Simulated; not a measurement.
**Geometry relaxation, with input and output: Si16HCl4O (part 1 of 4)**

Si16HCl4O (slab, 22 atoms in the cell), computed with DFT PBE+D3(BJ), scalar-relativistic, plane waves, PAW, spin-polarised.

The structure derives from an entry of the Crystallography Open Database. The input holds or restrains some coordinates. Forces given for the steps count only the free coordinates. It belongs to a series of runs on one base structure; here: 1 OH a cell, anchor, over a top Si site. Figures and captions count atoms from 1; the log counts them from 0 in places.

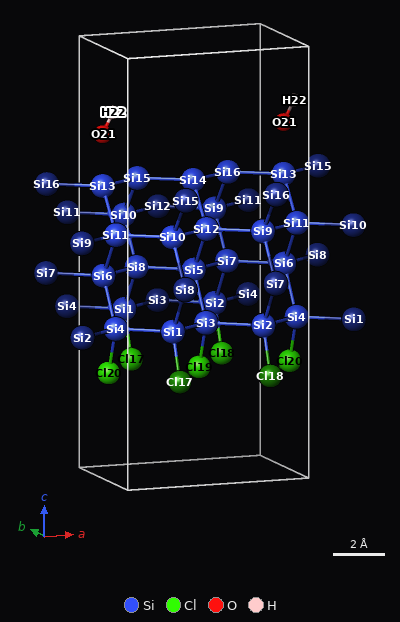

Fig. 1: The input geometry (ball-and-stick view of the cell of the calculation, with the vacuum cut short, seen slightly off an axis; neighbours outside the cell are drawn fainter; atoms are numbered from 1 in the order of the input). An atom can appear more than once, as a periodic image.

## Input
```yaml
crystal:
  lattice:
    - [7.6671877233, 0.0, 0.0]
    - [0.0, 5.4215204318, 0.0]
    - [0.0, 0.0, 26.3242129496]
  atoms:
    - { symbol: Si, position: [0.25, 0.0, 0.3682473689] }
    - { symbol: Si, position: [0.75, 0.0, 0.3682473689] }
    - { symbol: Si, position: [0.5, 0.25, 0.3682473689] }
    - { symbol: Si, position: [0.0, 0.25, 0.3682473689] }
    - { symbol: Si, position: [0.5, 0.5, 0.4410623448] }
    - { symbol: Si, position: [0.0, 0.5, 0.4410623448] }
    - { symbol: Si, position: [0.75, 0.75, 0.4410623448] }
    - { symbol: Si, position: [0.25, 0.75, 0.4410623448] }
    - { symbol: Si, position: [0.75, 0.0091308449, 0.5120979017] }
    - { symbol: Si, position: [0.25, 0.0091308449, 0.5120979017] }
    - { symbol: Si, position: [0.0, 0.2408691551, 0.5120979017] }
    - { symbol: Si, position: [0.5, 0.2408691551, 0.5120979017] }
    - { symbol: Si, position: [0.0, 0.5157718464, 0.5776366606] }
    - { symbol: Si, position: [0.5, 0.5157718464, 0.5776366606] }
    - { symbol: Si, position: [0.25, 0.7342281536, 0.5776366606] }
    - { symbol: Si, position: [0.75, 0.7342281536, 0.5776366606] }
    - { symbol: Cl, position: [0.25, 0.857371403, 0.2959713057] }
    - { symbol: Cl, position: [0.75, 0.857371403, 0.2959713057] }
    - { symbol: Cl, position: [0.5, 0.392628597, 0.2959713057] }
    - { symbol: Cl, position: [0.0, 0.392628597, 0.2959713057] }
    - { symbol: O, position: [0.0, 0.5157718464, 0.6566513686], spin: 1.0 }
    - { symbol: H, position: [0.0501629596, 0.4955024253, 0.6900806682] }
basis:
  ecutwfc: 420
kpoints:
  mp_grid: { grid: [2, 3, 1] }
hamiltonian:
  xc: pbe
  dispersion: d3bj
scf:
  occupations: { method: gaussian, width: 0.05 }
output:
  forces: true
  eigenvalues: true
  populations: true
  write_density: true
  write_potential: true
  elf: true
  volumetric_format: npy
magnetization:
  spin_polarized: true
relax:
  adjacent_minimum: "off"
  f_tol: 0.04
  max_steps: 100
  constraints: [{ sites: [0, 1, 2, 3, 4, 5, 6, 7] }]
efield:
  axis: 3
  dipole_correction: true
  ramp_width: 0.04
```

Machine: 4 threads of Intel Xeon (Granite Rapids), 32 GiB of memory available, shared host.

Command:
```bash
dft run input.yaml --threads 4 --pin off --max-ram 10240MiB --backend cpu --events-out ev --progress --plain --runs-dir out
```

## The program's output
```
Engine: dft, x86_64-unknown-linux-gnu
Pseudopotentials: kind: paw
Pseudopotential: Si, paw, valence charge 4, recommended cutoff 420 eV (normal), Si.paw
Pseudopotential: Cl, paw, valence charge 7, recommended cutoff 420 eV (normal), Cl.paw
Pseudopotential: O, paw, valence charge 6, recommended cutoff 420 eV (normal), O.paw
Pseudopotential: H, paw, valence charge 1, recommended cutoff 420 eV (normal), H.paw
Functional definition: PBE
  parameter kappa = 0.804
  parameter beta = 0.06672455060314922
  exchange = pbe_x(kappa = kappa, mu = beta*pi^2/3)
  correlation = pbe_c(beta = beta)
Crystal: 22 atoms, lattice volume = 1094.240 Å³
Basis set: ecut = 420 eV, 21369 PW (Γ), exchange–correlation on 108×80×360 points (8 copies of the dense FFT grid, shifted against one another)
Bands: 72, of which v1, the nominal top of the filled ones, is band 50 counted from 1 (49 counted from 0)
Symmetry: 1 space group operations
k-points: 4 of 6 (time reversal used)
Non-local potential: Si, projectors of the file, l = 0: 2, l = 1: 2, l = 2: 2
Non-local potential: Cl, projectors of the file, l = 0: 2, l = 1: 2, l = 2: 2
Non-local potential: O, projectors of the file, l = 0: 2, l = 1: 2, l = 2: 1
Non-local potential: H, projectors of the file, l = 0: 2, l = 1: 1
PAW form: soft (Blöchl's): semilocal exchange-correlation on the pseudo side does not see the compensation charge
PAW one-centre angular grid: Si, 110 points (default); XC on 64 Gauss nodes
PAW one-centre angular grid: Cl, 110 points (default); XC on 64 Gauss nodes
PAW one-centre angular grid: O, 110 points (default); XC on 64 Gauss nodes
PAW one-centre angular grid: H, 110 points (default); XC on 64 Gauss nodes
Initial density: superposition of atomic densities (neutral atoms: chi_scale 0, normalization atom)
Starting moments: Σ|m| = 1 μB on 1 of 22 sites
Initial wavefunctions: pseudopotential atomic-orbital guess
Functional: x = pbe(κ = 0.804, μ = 0.2195149727645171), c = pbe(β = 0.06672455060314922)
SCF iter   1: F=—  HF=-15082.270812 eV  |F-HF|=—  |Δ(HF+E_count)|=         —  Δρ=2.46e-2 (↑1.50e-2 ↓2.46e-2)  dr2=1.64e1  dr2_m=6.93e-1  M=0.078 μB ∫|m|=0.234 μB  β_m=0.30  ethr=3.10e-3  p=-0.000 e·Å  D=-5.43e-8 V/Å  ΔV_dip=0.00 eV  dr2_dipole=2.31e-6  V_vac-E_F(+/−)=6.36/6.36 eV  ⟨swp⟩=9.1  Hψ=3373  notcnv=0  defer=29
efield: sawtooth ramp at fractional position 0.9730 (placed from the atoms, in the widest stretch of the axis that holds none; the zero of the levels goes with the place), width 0.0400; the density the first Hamiltonian is built on has a dipole p = -0.000 e·Å; the dipole correction subtracts the counter field D = -5.43e-8 V/Å, which shifts the + side's vacuum level by +0.00 eV against the − side's; the planar-averaged density in the ramp window peaks in size at 2.2e-7 e/Å³
preconditioner: auto → LDOS  [metal: Δε(μ)=0.018 eV  Ē_g=8.838 eV  σ=0.050 eV  W_gap=0.20  n_scr=112 (ndim 8)  ℏωp=11.0 eV  f_vac=0.546  D(μ)=9.26/eV (n_scr^D=30)]
spin=Collinear: LDOS preconditioning applied to the charge; magnetization (m = ρ↑ − ρ↓) channel mixes plain (no charge-response kernel on spin).
SCF iter   2: F=—  HF=-15079.475475 eV  |F-HF|=—  |Δ(HF+E_count)|=    2.80e0  Δρ=1.48e-2 (↑9.98e-3 ↓1.48e-2)  dr2=6.05e0  dr2_m=3.29e-1  M=0.108 μB ∫|m|=0.253 μB  β_m=0.30  ethr=3.10e-3  p=0.006 e·Å  D=1.07e-3 V/Å  ΔV_dip=-0.03 eV  dr2_dipole=5.51e-3  V_vac-E_F(+/−)=5.79/5.82 eV  ⟨swp⟩=2.1  Hψ=1115  notcnv=0  defer=119  κ⁻¹=1.0e0(r=1)
SCF iter   3: F=—  HF=-15078.234563 eV  |F-HF|=—  |Δ(HF+E_count)|=    1.24e0  Δρ=7.21e-3 (↑7.21e-3 ↓4.71e-3)  dr2=1.04e0  dr2_m=1.35e-1  M=0.188 μB ∫|m|=0.349 μB  β_m=0.30  ethr=3.10e-3  p=0.043 e·Å  D=7.11e-3 V/Å  ΔV_dip=-0.19 eV  dr2_dipole=6.88e-2  V_vac-E_F(+/−)=5.13/5.31 eV  ⟨swp⟩=2.9  Hψ=991  notcnv=0  defer=119  κ⁻¹=2.0e-2(r=2)
SCF iter   4: F=—  HF=-15078.192271 eV  |F-HF|=—  |Δ(HF+E_count)|=   4.23e-2  Δρ=4.37e-3 (↑3.52e-3 ↓4.37e-3)  dr2=4.80e-1  dr2_m=9.18e-2  M=0.211 μB ∫|m|=0.346 μB  β_m=0.30  ethr=1.05e-3  p=0.065 e·Å  D=1.07e-2 V/Å  ΔV_dip=-0.28 eV  dr2_dipole=3.28e-2  V_vac-E_F(+/−)=5.12/5.40 eV  ⟨swp⟩=2.0  Hψ=1046  notcnv=0  defer=126  κ⁻¹=1.5e-2(r=3)
SCF iter   5: F=—  HF=-15078.170768 eV  |F-HF|=—  |Δ(HF+E_count)|=   2.15e-2  Δρ=2.78e-3 (↑2.78e-3 ↓2.07e-3)  dr2=1.89e-1  dr2_m=4.86e-2  M=0.269 μB ∫|m|=0.404 μB  β_m=0.30  ethr=4.85e-4  p=0.093 e·Å  D=1.54e-2 V/Å  ΔV_dip=-0.41 eV  dr2_dipole=3.55e-2  V_vac-E_F(+/−)=4.93/5.34 eV  ⟨swp⟩=2.1  Hψ=697  notcnv=0  defer=126  κ⁻¹=1.5e-3(r=4)
SCF iter   6: F=—  HF=-15078.175838 eV  |F-HF|=—  |Δ(HF+E_count)|=   5.07e-3  Δρ=1.87e-3 (↑1.87e-3 ↓1.83e-3)  dr2=3.03e-2  dr2_m=3.14e-2  M=0.309 μB ∫|m|=0.446 μB  β_m=0.30  ethr=1.91e-4  p=0.126 e·Å  D=2.09e-2 V/Å  ΔV_dip=-0.55 eV  dr2_dipole=5.93e-3  V_vac-E_F(+/−)=4.90/5.45 eV  ⟨swp⟩=2.6  Hψ=776  notcnv=0  defer=126  κ⁻¹=2.3e-4(r=5)
SCF iter   7: F=—  HF=-15078.180694 eV  |F-HF|=—  |Δ(HF+E_count)|=   4.86e-3  Δρ=1.49e-3 (↑1.49e-3 ↓1.40e-3)  dr2=8.09e-3  dr2_m=2.00e-2  M=0.328 μB ∫|m|=0.481 μB  β_m=1.20  ethr=3.06e-5  p=0.138 e·Å  D=2.27e-2 V/Å  ΔV_dip=-0.60 eV  dr2_dipole=1.21e-3  V_vac-E_F(+/−)=4.89/5.49 eV  ⟨swp⟩=1.6  Hψ=638  notcnv=0  defer=126
Mixer restart at iter 7: flushing history
spin-set hold released at iteration 7 (site moments contracting): the magnetisation degrees of freedom join the quasi-Newton model from the next iteration; the mixer history was flushed
SCF iter   8: F=—  HF=-15078.196342 eV  |F-HF|=—  |Δ(HF+E_count)|=   1.56e-2  Δρ=5.31e-4 (↑3.69e-4 ↓5.31e-4)  dr2=5.18e-3  dr2_m=1.59e-3  M=0.408 μB ∫|m|=0.661 μB  β_m=0.33  ethr=8.17e-6  p=0.138 e·Å  D=2.28e-2 V/Å  ΔV_dip=-0.60 eV  dr2_dipole=9.51e-4  V_vac-E_F(+/−)=4.93/5.53 eV  ⟨swp⟩=2.0  Hψ=882  notcnv=0  defer=126
density mixer auto → msr1: a metal under ldos (density of states about μ 0.45 of a free-electron gas's, 112 screened modes)
SCF iter   9: F=—  HF=-15078.202711 eV  |F-HF|=—  |Δ(HF+E_count)|=   6.37e-3  Δρ=5.66e-4 (↑4.26e-4 ↓5.66e-4)  dr2=3.68e-3  dr2_m=2.26e-3  M=0.489 μB ∫|m|=0.786 μB  β_m=0.66  ethr=5.24e-6  p=0.139 e·Å  D=2.29e-2 V/Å  ΔV_dip=-0.60 eV  dr2_dipole=7.38e-4  V_vac-E_F(+/−)=4.94/5.54 eV  ⟨swp⟩=2.0  Hψ=742  notcnv=0  defer=126
SCF iter  10: F=—  HF=-15078.225940 eV  |F-HF|=—  |Δ(HF+E_count)|=   2.32e-2  Δρ=6.30e-4 (↑6.17e-4 ↓6.30e-4)  dr2=1.80e-3  dr2_m=3.81e-3  M=0.731 μB ∫|m|=1.187 μB  β_m=0.83  ethr=3.72e-6  p=0.141 e·Å  D=2.33e-2 V/Å  ΔV_dip=-0.61 eV  dr2_dipole=2.57e-4  V_vac-E_F(+/−)=4.98/5.59 eV  ⟨swp⟩=3.0  Hψ=914  notcnv=0  defer=126
SCF iter  11: F=—  HF=-15078.246939 eV  |F-HF|=—  |Δ(HF+E_count)|=   2.10e-2  Δρ=7.51e-4 (↑7.51e-4 ↓6.62e-4)  dr2=1.88e-3  dr2_m=4.86e-3  M=0.939 μB ∫|m|=1.520 μB  β_m=0.41  ethr=1.82e-6  p=0.142 e·Å  D=2.35e-2 V/Å  ΔV_dip=-0.62 eV  dr2_dipole=1.44e-4  V_vac-E_F(+/−)=4.99/5.61 eV  ⟨swp⟩=3.2  Hψ=1152  notcnv=0  defer=126
SCF iter  12: F=-15078.280604 eV  HF=-15078.276200 eV  |F-HF|=4.40e-3  |Δ(HF+E_count)|=   2.93e-2  Δρ=4.93e-4 (↑4.23e-4 ↓4.93e-4)  dr2=1.77e-3  dr2_m=1.97e-3  M=1.000 μB ∫|m|=1.818 μB  β_m=0.84  ethr=1.82e-6  p=0.145 e·Å  D=2.39e-2 V/Å  ΔV_dip=-0.63 eV  dr2_dipole=1.58e-4  V_vac-E_F(+/−)=4.97/5.60 eV  ⟨swp⟩=3.2  Hψ=1331  notcnv=0  defer=126
SCF iter  13: F=-15078.287750 eV  HF=-15078.286643 eV  |F-HF|=1.11e-3  |Δ(HF+E_count)|=   1.04e-2  Δρ=2.57e-4 (↑2.57e-4 ↓2.16e-4)  dr2=5.48e-4  dr2_m=5.03e-4  M=1.000 μB ∫|m|=1.965 μB  β_m=0.92  ethr=1.79e-6  p=0.148 e·Å  D=2.45e-2 V/Å  ΔV_dip=-0.64 eV  dr2_dipole=2.55e-5  V_vac-E_F(+/−)=4.96/5.60 eV  ⟨swp⟩=3.2  Hψ=1087  notcnv=0  defer=126
SCF iter  14: F=-15078.289077 eV  HF=-15078.289632 eV  |F-HF|=5.55e-4  |Δ(HF+E_count)|=   2.99e-3  Δρ=8.87e-5 (↑8.87e-5 ↓8.81e-5)  dr2=7.71e-4  dr2_m=2.81e-5  M=1.000 μB ∫|m|=2.070 μB  β_m=0.86  ethr=5.53e-7  p=0.154 e·Å  D=2.55e-2 V/Å  ΔV_dip=-0.67 eV  dr2_dipole=5.65e-10  V_vac-E_F(+/−)=4.94/5.61 eV  ⟨swp⟩=3.1  Hψ=1215  notcnv=0  defer=126
SCF iter  15: F=-15078.289432 eV  HF=-15078.289620 eV  |F-HF|=1.89e-4  |Δ(HF+E_count)|=   1.18e-5  Δρ=5.78e-5 (↑5.55e-5 ↓5.78e-5)  dr2=2.62e-4  dr2_m=1.62e-5  M=1.000 μB ∫|m|=2.076 μB  β_m=0.79  ethr=5.53e-7  p=0.149 e·Å  D=2.47e-2 V/Å  ΔV_dip=-0.65 eV  dr2_dipole=1.41e-5  V_vac-E_F(+/−)=4.94/5.59 eV  ⟨swp⟩=2.0  Hψ=904  notcnv=0  defer=126
SCF iter  16: F=-15078.289601 eV  HF=-15078.289612 eV  |F-HF|=1.11e-5  |Δ(HF+E_count)|=   8.71e-6  Δρ=3.90e-5 (↑3.90e-5 ↓3.85e-5)  dr2=4.64e-5  dr2_m=1.02e-5  M=1.000 μB ∫|m|=2.078 μB  β_m=0.69  ethr=2.64e-7  p=0.152 e·Å  D=2.52e-2 V/Å  ΔV_dip=-0.66 eV  dr2_dipole=2.66e-6  V_vac-E_F(+/−)=4.94/5.60 eV  ⟨swp⟩=2.0  Hψ=734  notcnv=0  defer=126
SCF iter  17: F=-15078.289635 eV  HF=-15078.289625 eV  |F-HF|=1.05e-5  |Δ(HF+E_count)|=   1.32e-5  Δρ=2.57e-5 (↑2.57e-5 ↓2.11e-5)  dr2=4.61e-6  dr2_m=5.08e-6  M=1.000 μB ∫|m|=2.076 μB  β_m=0.68  ethr=4.04e-8  p=0.152 e·Å  D=2.51e-2 V/Å  ΔV_dip=-0.66 eV  dr2_dipole=4.22e-8  V_vac-E_F(+/−)=4.94/5.60 eV  ⟨swp⟩=27.8  Hψ=6947  notcnv=0
SCF iter  18: F=-15078.289640 eV  HF=-15078.289638 eV  |F-HF|=2.68e-6  |Δ(HF+E_count)|=   1.29e-5  Δρ=1.44e-5 (↑1.44e-5 ↓1.21e-5)  dr2=1.83e-6  dr2_m=1.56e-6  M=1.000 μB ∫|m|=2.074 μB  β_m=0.78  ethr=4.66e-9  p=0.152 e·Å  D=2.51e-2 V/Å  ΔV_dip=-0.66 eV  dr2_dipole=1.06e-8  V_vac-E_F(+/−)=4.94/5.60 eV  ⟨swp⟩=15.8  Hψ=5218  notcnv=0
SCF iter  19: F=-15078.289642 eV  HF=-15078.289641 eV  |F-HF|=4.06e-7  |Δ(HF+E_count)|=   3.60e-6  Δρ=6.31e-6 (↑3.89e-6 ↓6.31e-6)  dr2=4.31e-7  dr2_m=2.41e-7  M=1.000 μB ∫|m|=2.072 μB  β_m=0.79  ethr=1.85e-9  p=0.151 e·Å  D=2.50e-2 V/Å  ΔV_dip=-0.66 eV  dr2_dipole=3.17e-10  V_vac-E_F(+/−)=4.94/5.60 eV  ⟨swp⟩=15.4  Hψ=5293  notcnv=0
SCF iter  20: F=-15078.289643 eV  HF=-15078.289643 eV  |F-HF|=3.16e-8  |Δ(HF+E_count)|=   1.32e-6  Δρ=1.19e-6 (↑1.19e-6 ↓7.80e-7)  dr2=3.09e-8  dr2_m=6.97e-9  M=1.000 μB ∫|m|=2.074 μB  ethr=4.36e-10  p=0.151 e·Å  D=2.51e-2 V/Å  ΔV_dip=-0.66 eV  dr2_dipole=1.28e-9  V_vac-E_F(+/−)=4.94/5.60 eV  ⟨swp⟩=13.8  Hψ=4979  notcnv=0
at 1 of the mixer's solves, the last at iteration 11, it left a direction of its history that read negative out of its fit and stepped the other way along it
SCF 1 converged in 20 iterations: F = -15078.289643 eV  dr2 = 3.09e-8
  greatest PAW one-centre occupation: 0.913 electrons in one spin orbital (limit 2), on the Cl atom at site 16 (counted from 0), in its partial waves of l = 0
relax step   1: F+E_penalty+E_count = -15078.28964277 eV  Δ(F+E_penalty+E_count) = +0.000e0 eV  max|allowed force component| = 3.505e0 eV/Å  Δτ_max = 0.0000 Å  (20 SCF iters, dr2 threshold 4.00e-5 eV, accepted)
Initial density: handed on by an earlier stage of this run
Starting moments: Σ|m| = 1 μB on 1 of 22 sites; this step starts from the density that it was given
Initial wavefunctions: those handed on with the density
iter 1 solved again at ethr=3.39e-4 eV; its pass at ethr=3.10e-3 eV (dr2=3.36e-1 eV) is discarded
```

The PBE+D3(BJ) relaxation behind this (22 atoms in its input) took 6.4 min (wall time) on 4 threads of Intel Xeon 6975P-C (Granite Rapids). The machine was shared with other jobs. The program was a development build.
